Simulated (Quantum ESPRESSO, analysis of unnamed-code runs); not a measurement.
## Vibrations at H_i in LaOF (P4/nmm) from displaced atoms (Quantum ESPRESSO)

Aim: the highest vibrational modes at H_i in LaOF (P4/nmm), charge 0, from forces under small displacements. Model: a cell of 48 host atoms with 1 H put in.

Main program and level: Quantum ESPRESSO 7.5; Quantum ESPRESSO plane-wave DFT, LDA, GBRV 1.5 LDA potentials; relaxation and finite-displacement force constants of a defect supercell.

### 1. Set-up

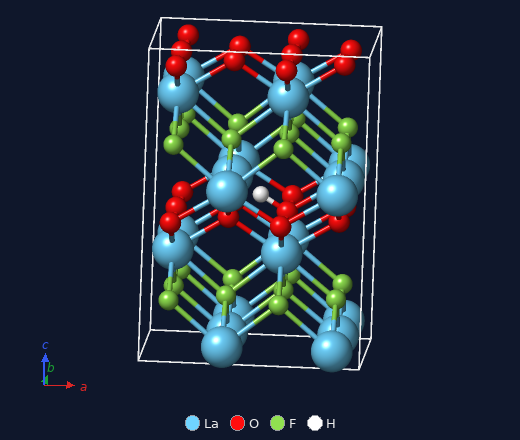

The starting structure, seen slightly off an axis (lanthanum blue, oxygen red, fluorine green, hydrogen white). Some periodic images of atoms are drawn too.

The cell holds 49 atoms: 16 La, 16 O, 16 F and 1 H. Its edges and angles: a = 8.010 Å, b = 8.010 Å, c = 11.430 Å, α = 90.0°, β = 90.0°, γ = 90.0°. It derives from LaOF. Nearest the centre at fractional (0.375, 0.500, 0.804): H49 at 0.04 Å, O45 at 1.19 Å, La19 at 1.21 Å, O22 at 2.30 Å, O10 at 2.32 Å, F42 at 2.46 Å, La32 at 2.89 Å, La44 at 2.91 Å.

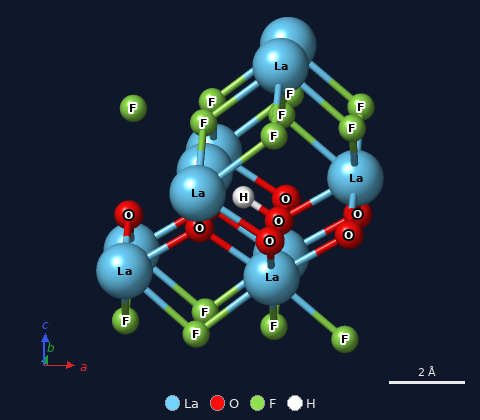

The atoms within 5 Å of the centre. Bonds to atoms that aren't drawn are left out.

The host's cell was relaxed beforehand at this level; the supercell's shortest repeat is 8.0 Å, and it is sampled at the zone centre.

### 2. Relaxation

Harmonic modes want a structure without forces; the start is slightly displaced and has no symmetry.

The input, pw.in:

```
&CONTROL
  calculation = 'relax'
  prefix = 'pwscf'
  outdir = './tmp'
  pseudo_dir = './pseudo'
  tprnfor = .true.
  disk_io = 'low'
  nstep = 90
  forc_conv_thr = 0.00047
  etot_conv_thr = 0.0001
/
&SYSTEM
  ibrav = 0
  A = 8.00967598
  nat = 49
  ntyp = 4
  ecutwfc = 45
  ecutrho = 360
  nbnd = 201
  occupations = 'smearing'
  smearing = 'fd'
  degauss = 0.00073499
  nspin = 2
  starting_magnetization(1) = 0.0455
  starting_magnetization(2) = 0.0833
  starting_magnetization(3) = 0.0714
  starting_magnetization(4) = 0.5
  tot_magnetization = 1
  nosym = .true.
/
&ELECTRONS
  conv_thr = 5d-08
  electron_maxstep = 100
  mixing_beta = 0.3
/
&IONS
  ion_dynamics = 'bfgs'
/
ATOMIC_SPECIES
La   138.9055 la_lda_v1.uspp.F.UPF
O     15.9990 o_lda_v1.2.uspp.F.UPF
F     18.9984 f_lda_v1.4.uspp.F.UPF
H      1.0080 h_lda_v1.4.uspp.F.UPF
CELL_PARAMETERS alat
   0.9999999996    0.0000000000    0.0000000000
   0.0000000000    0.9999999996    0.0000000000
   0.0000000000    0.0000000000    1.4270707491
ATOMIC_POSITIONS alat
La     0.2509285439   -0.0005487634    0.5119093020
La     0.0014091312    0.2506306739    0.2017094019
O      0.0007843075    0.0021601372    0.3584918419
O      0.2509909404    0.2502011656    0.3591598233
F      0.2501983817    0.2469834963   -0.0002936247
F      0.0004847774    0.0028633373   -0.0014341261
La     0.2503790538   -0.0013477324    1.2230103679
La     0.0021703684    0.2491380943    0.9152756569
O     -0.0008980722    0.0011986040    1.0694770877
O      0.2484134286    0.2508678076    1.0702564015
F      0.2496258916    0.2471392852    0.7127145866
F      0.0027560586    0.0031971773    0.7148626806
La     0.2469895821    0.5023973906    0.5090598642
La     0.0008094585    0.7508353154    0.2035751060
O     -0.0020346955    0.4974457080    0.3556367991
O      0.2491552907    0.7493766528    0.3528942511
F      0.2520383889    0.7482927217    0.0001411147
F      0.0008061724    0.5006508136    0.0018299385
La     0.2471641114    0.5044531419    1.2265946049
La    -0.0007530584    0.7489170280    0.9138112132
O     -0.0021164040    0.5002072638    1.0689824651
O      0.2503490370    0.7488235639    1.0756747079
F      0.2528799912    0.7461743901    0.7170643720
F     -0.0010144379    0.5034246082    0.7110824111
La     0.7494976186   -0.0006973241    0.5126889582
La     0.5007329273    0.2506424838    0.2007635453
O      0.5003491736    0.0022126729    0.3583139010
O      0.7504124614    0.2512687314    0.3595207976
F      0.7475376912    0.2502713333    0.0018086453
F      0.4992051774   -0.0003356328   -0.0000152911
La     0.7496316441    0.0024832844    1.2244166205
La     0.4951396073    0.2513210750    0.9141973787
O      0.4981067687   -0.0010738626    1.0726662775
O      0.7499976954    0.2480863731    1.0694025858
F      0.7476462110    0.2503308014    0.7149804454
F      0.5011850094   -0.0023431490    0.7142193321
La     0.7503709435    0.5020019195    0.5138786166
La     0.4987454686    0.7500932542    0.2017529739
O      0.4979498179    0.5026460617    0.3588614313
O      0.7530029051    0.7471113083    0.3561098614
F      0.7496720364    0.7524286900    0.0024207084
F      0.4983762127    0.4994161784    0.0012999842
La     0.7518728528    0.4992990360    1.2255807026
La     0.4993711246    0.7511448700    0.9152916858
O      0.5018680068    0.4962397214    1.0709058208
O      0.7515999765    0.7494162742    1.0679999299
F      0.7499786292    0.7517865664    0.7145348715
F      0.4963118147    0.4998862920    0.7131672533
H      0.3793852371    0.4994472197    1.1448273143
K_POINTS gamma
```

On the command line:

```console
$ OMP_NUM_THREADS=1 mpirun -n 4 pw.x -in pw.in > pw.out
```

The program printed:

```text
[shortened: banners, details of potentials and solvers, and blank lines are left out]
     gamma-point specific algorithms are used
     one sub-group per band group will be used
     scalapack distributed-memory algorithm (size of sub-group:  2*  2 procs)
     bravais-lattice index     =            0
     lattice parameter (alat)  =      15.1361  a.u.
     unit-cell volume          =    4948.6524 (a.u.)^3
     number of atoms/cell      =           49
     number of atomic types    =            4
     number of electrons       =       385.00 (up: 193.00, down: 192.00)
     number of Kohn-Sham states=          201
     kinetic-energy cutoff     =      45.0000  Ry
     charge density cutoff     =     360.0000  Ry
     scf convergence threshold =      5.0E-08
     mixing beta               =       0.3000
     number of iterations used =            8  plain     mixing
     energy convergence thresh.=      1.0E-04
     force convergence thresh. =      4.7E-04
     Exchange-correlation=  SLA  PZ   NOGX NOGC
                           (   1   1   0   0   0   0   0)
     nstep                     =           90
     crystal axes: (cart. coord. in units of alat)
               a(1) = (   1.000000   0.000000   0.000000 )
               a(2) = (   0.000000   1.000000   0.000000 )
               a(3) = (   0.000000   0.000000   1.427071 )
     PseudoPot. # 1 for La read from file:
     la_lda_v1.uspp.F.UPF
     Pseudo is Ultrasoft + core correction, Zval = 11.0
[...]
PseudoPot. # 2 for O  read from file:
     o_lda_v1.2.uspp.F.UPF
     Pseudo is Ultrasoft + core correction, Zval =  6.0
[...]
PseudoPot. # 3 for F  read from file:
     f_lda_v1.4.uspp.F.UPF
     Pseudo is Ultrasoft, Zval =  7.0
     PseudoPot. # 4 for H  read from file:
     h_lda_v1.4.uspp.F.UPF
     Pseudo is Ultrasoft, Zval =  1.0
     atomic species   valence    mass     pseudopotential
     La               11.00   138.90550     La( 1.00)
     O                 6.00    15.99900     O ( 1.00)
     F                 7.00    18.99840     F ( 1.00)
     H                 1.00     1.00800     H ( 1.00)
     Starting magnetic structure
     atomic species   magnetization
     La              0.045
     O               0.083
     F               0.071
     H               0.500
     No symmetry found
     site n.     atom                  positions (alat units)
         1        La     tau(   1) = (   0.2509285  -0.0005488   0.5119093  )
         2        La     tau(   2) = (   0.0014091   0.2506307   0.2017094  )
         3        O      tau(   3) = (   0.0007843   0.0021601   0.3584918  )
         4        O      tau(   4) = (   0.2509909   0.2502012   0.3591598  )
[...]
number of k points=     1  Fermi-Dirac smearing, width (Ry)=  0.0007
                       cart. coord. in units 2pi/alat
        k(    1) = (   0.0000000   0.0000000   0.0000000), wk =   1.0000000
     Dense  grid:   285512 G-vectors     FFT dimensions: (  96,  96, 135)
     Smooth grid:   100895 G-vectors     FFT dimensions: (  72,  72,  96)
     Check: negative core charge=   -0.000002
     Generating pointlists ...
     new r_m :   0.0642 (alat units)  0.9711 (a.u.) for type    1
     new r_m :   0.0590 (alat units)  0.8934 (a.u.) for type    2
     new r_m :   0.1268 (alat units)  1.9199 (a.u.) for type    3
     new r_m :   0.0590 (alat units)  0.8934 (a.u.) for type    4
     starting charge     384.5415, renormalised to     385.0000
     Self-consistent Calculation
     iteration #  1     ecut=    45.00 Ry     beta= 0.30
     total energy              =   -2935.42112139 Ry
     estimated scf accuracy    <      14.04429767 Ry
     total magnetization       =     1.00 Bohr mag/cell
     absolute magnetization    =     3.26 Bohr mag/cell
     iteration #  2     ecut=    45.00 Ry     beta= 0.30
     total energy              =   -2937.79806194 Ry
     estimated scf accuracy    <       0.80768614 Ry
     total magnetization       =     1.00 Bohr mag/cell
[...]
c_bands:  2 eigenvalues not converged
[...]
c_bands:  4 eigenvalues not converged
     c_bands:  1 eigenvalues not converged
[...]
c_bands:  2 eigenvalues not converged
     c_bands:  1 eigenvalues not converged
[...]
c_bands:  1 eigenvalues not converged
[...]
[... 362 further cycles ...]
[...]
iteration #  6     ecut=    45.00 Ry     beta= 0.30
     total energy              =   -2938.69242212 Ry
     estimated scf accuracy    <          1.5E-09 Ry
     total magnetization       =     1.00 Bohr mag/cell
     absolute magnetization    =     1.02 Bohr mag/cell
     iteration #  7     ecut=    45.00 Ry     beta= 0.30
     Magnetic moment per site  (integrated on atomic sphere of radius R)
     atom   1 (R=0.064)  charge=  0.7185  magn=  0.0003
     atom   2 (R=0.064)  charge=  0.7188  magn=  0.0008
     atom   3 (R=0.047)  charge=  1.6652  magn=  0.0001
     atom   4 (R=0.047)  charge=  1.6628  magn=  0.0001
[...]
End of self-consistent calculation
 ------ SPIN UP ------------
          k = 0.0000 0.0000 0.0000 ( 12586 PWs)   bands (ev):
[...]
k = 0.0000 0.0000 0.0000 ( 12586 PWs)   bands (ev):
   -21.0753 -20.9789 -20.8688 -20.8425 -20.8297 -20.7660 -20.7584 -20.7256
   -20.6952 -20.6919 -20.6874 -20.6323 -20.6189 -20.6028 -20.5823 -20.5486
   -13.7334 -13.6976 -13.6180 -13.5695 -13.3187 -13.2671 -13.2416 -13.2240
   -13.2094 -13.1596 -13.1522 -13.1221 -13.1161 -13.0969 -12.9167 -12.8741
[...]
13.6635
     the spin up/dw Fermi energies are    13.0467    9.3947 ev
!    total energy              =   -2938.69242212 Ry
     estimated scf accuracy    <          3.5E-10 Ry
     smearing contrib. (-TS)   =      -0.00000000 Ry
     internal energy E=F+TS    =   -2938.69242212 Ry
     The total energy is F=E-TS. E is the sum of the following terms:
     one-electron contribution =    -517.41055044 Ry
     hartree contribution      =     513.69067670 Ry
     xc contribution           =   -1048.97390648 Ry
     ewald contribution        =   -1885.99864191 Ry
     total magnetization       =     1.00 Bohr mag/cell
     absolute magnetization    =     1.02 Bohr mag/cell
     convergence has been achieved in   7 iterations
     Forces acting on atoms (cartesian axes, Ry/au):
     atom    1 type  1   force =     0.00026575   -0.00006216   -0.00004853
     atom    2 type  1   force =     0.00017128    0.00019191    0.00012809
     atom    3 type  2   force =     0.00006626    0.00034026    0.00010160
     atom    4 type  2   force =     0.00012518   -0.00011191   -0.00002342
[...]
Total force =     0.001895     Total SCF correction =     0.000066
     Energy error            =      9.0E-06 Ry
     Gradient error          =      5.3E-04 Ry/Bohr
     number of scf cycles    =  44
     number of bfgs steps    =  43
     energy             old  =   -2938.6924131175 Ry
     energy             new  =   -2938.6924221232 Ry
     CASE: energy            _new < energy            _old
     new trust radius        =       0.0023784800 bohr
     new conv_thr            =       0.0000000005 Ry
ATOMIC_POSITIONS (alat)
La               0.2477704734       -0.0004448594        0.5127004221
La              -0.0019771484        0.2511892562        0.2049941952
O               -0.0008137048        0.0001761256        0.3577489077
O                0.2489829276        0.2514349225        0.3594007019
[...]
Check: negative core charge=   -0.000002
     Generating pointlists ...
     Self-consistent Calculation
     iteration #  1     ecut=    45.00 Ry     beta= 0.30
     total energy              =   -2938.69242871 Ry
     estimated scf accuracy    <       0.00000517 Ry
     total magnetization       =     1.00 Bohr mag/cell
     absolute magnetization    =     1.02 Bohr mag/cell
     iteration #  2     ecut=    45.00 Ry     beta= 0.30
     total energy              =   -2938.69242855 Ry
     estimated scf accuracy    <       0.00000125 Ry
     total magnetization       =     1.00 Bohr mag/cell
[...]
iteration #  6     ecut=    45.00 Ry     beta= 0.30
     total energy              =   -2938.69242864 Ry
     estimated scf accuracy    <          9.6E-10 Ry
     total magnetization       =     1.00 Bohr mag/cell
     absolute magnetization    =     1.02 Bohr mag/cell
     iteration #  7     ecut=    45.00 Ry     beta= 0.30
     Magnetic moment per site  (integrated on atomic sphere of radius R)
     atom   1 (R=0.064)  charge=  0.7185  magn=  0.0003
     atom   2 (R=0.064)  charge=  0.7188  magn=  0.0008
     atom   3 (R=0.047)  charge=  1.6651  magn=  0.0001
     atom   4 (R=0.047)  charge=  1.6629  magn=  0.0001
[...]
End of self-consistent calculation
 ------ SPIN UP ------------
          k = 0.0000 0.0000 0.0000 ( 12586 PWs)   bands (ev):
   -21.0870 -21.0077 -20.8904 -20.8558 -20.8464 -20.7820 -20.7750 -20.7364
   -20.7024 -20.6922 -20.6914 -20.6415 -20.6191 -20.6068 -20.6045 -20.5518
   -13.7551 -13.6978 -13.6391 -13.5725 -13.3206 -13.2824 -13.2435 -13.2302
   -13.2210 -13.1608 -13.1544 -13.1266 -13.1179 -13.1007 -12.9175 -12.8795
[...]
13.6531
 ------ SPIN DOWN ----------
          k = 0.0000 0.0000 0.0000 ( 12586 PWs)   bands (ev):
   -21.0749 -20.9790 -20.8688 -20.8423 -20.8289 -20.7662 -20.7582 -20.7260
   -20.6952 -20.6918 -20.6877 -20.6330 -20.6187 -20.6029 -20.5830 -20.5486
   -13.7337 -13.6964 -13.6186 -13.5715 -13.3188 -13.2674 -13.2423 -13.2253
   -13.2097 -13.1603 -13.1502 -13.1217 -13.1153 -13.0955 -12.9172 -12.8728
[...]
13.6636
     the spin up/dw Fermi energies are    13.0468    9.3948 ev
!    total energy              =   -2938.69242864 Ry
     estimated scf accuracy    <          1.1E-10 Ry
     smearing contrib. (-TS)   =      -0.00000000 Ry
     internal energy E=F+TS    =   -2938.69242864 Ry
     The total energy is F=E-TS. E is the sum of the following terms:
     one-electron contribution =    -517.40745331 Ry
     hartree contribution      =     513.68910007 Ry
     xc contribution           =   -1048.97372202 Ry
     ewald contribution        =   -1886.00035339 Ry
     total magnetization       =     1.00 Bohr mag/cell
     absolute magnetization    =     1.02 Bohr mag/cell
     convergence has been achieved in   7 iterations
     Forces acting on atoms (cartesian axes, Ry/au):
     atom    1 type  1   force =     0.00022377   -0.00003475    0.00006734
     atom    2 type  1   force =     0.00016681    0.00015534   -0.00000552
     atom    3 type  2   force =     0.00014864    0.00005431   -0.00007262
     atom    4 type  2   force =     0.00008052   -0.00004714    0.00001378
[...]
Total force =     0.001554     Total SCF correction =     0.000032
     Energy error            =      6.5E-06 Ry
     Gradient error          =      3.8E-04 Ry/Bohr
     bfgs converged in  45 scf cycles and  44 bfgs steps
     (criteria: energy <  1.0E-04 Ry, force <  4.7E-04 Ry/Bohr)
     End of BFGS Geometry Optimization
     Final energy             =   -2938.6924286422 Ry
Begin final coordinates
ATOMIC_POSITIONS (alat)
La               0.2477704734       -0.0004448594        0.5127004221
La              -0.0019771484        0.2511892562        0.2049941952
O               -0.0008137048        0.0001761256        0.3577489077
O                0.2489829276        0.2514349225        0.3594007019
[...]
End final coordinates
   JOB DONE.
```

The job ended after 39 min (4 MPI ranks of Intel Xeon 6975P-C (Granite Rapids), shared host; peak memory 3.4 GiB).

The steps of the relaxation (22 of 45):

| step | energy less that of the first step (eV) |
| --- | --- |
| 0 | 0.0000 |
| 2 | -5.6285 |
| 4 | -6.0483 |
| 6 | -6.4017 |
| 8 | -6.4809 |
| 10 | -6.5470 |
| 13 | -6.6498 |
| 15 | -6.7747 |
| 17 | -6.9174 |
| 19 | -7.0359 |
| 21 | -7.0875 |
| 23 | -7.1268 |
| 25 | -7.1559 |
| 27 | -7.1766 |
| 29 | -7.1946 |
| 31 | -7.2073 |
| 34 | -7.2173 |
| 36 | -7.2206 |
| 38 | -7.2222 |
| 40 | -7.2231 |
| 42 | -7.2235 |
| 44 | -7.2237 |

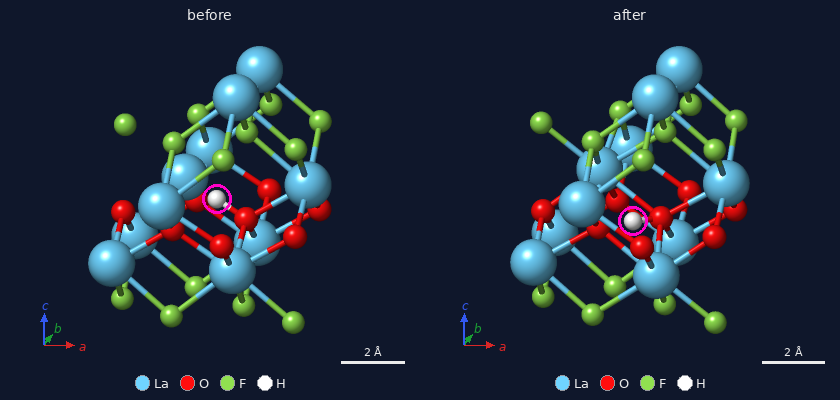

Before and after: the atoms that start within 5 Å of the centre. H49, which moves most, is ringed if it is among them. Bonds to atoms that aren't drawn are left out.

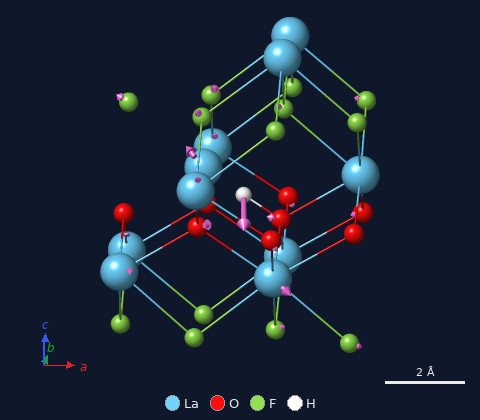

Displacements in the relaxation near the centre, exaggerated; the longest in the cell stands for 1.03 Å. Bonds to atoms that aren't drawn are left out.

The atoms that moved most (Å):

| atom | dx | dy | dz | length |
| --- | --- | --- | --- | --- |
| H49 | 0.074 | -0.876 | -0.533 | 1.028 |
| La19 | -0.200 | 0.186 | 0.195 | 0.336 |
| La32 | 0.185 | -0.162 | -0.137 | 0.282 |
| O10 | 0.166 | 0.161 | 0.027 | 0.233 |
| F17 | 0.046 | 0.149 | 0.084 | 0.178 |
| F18 | -0.125 | -0.056 | 0.079 | 0.158 |
| O45 | -0.135 | -0.068 | 0.029 | 0.154 |
| F5 | -0.047 | 0.098 | 0.026 | 0.112 |

First to last step the energy falls by 7.224 eV; the largest move, 1.03 Å, is that of H49.

(Part 1 of 2 ends here.)

[Logs are printed without paths, hosts, clocks, repeated set-up lines and the standing remarks that a program may print on its own settings, such as how far it seeks lower states.]

[Hosts, paths, dates, database ids (printed as entryN), source tags and the programs' standing remarks are cut or masked in the printed files.]
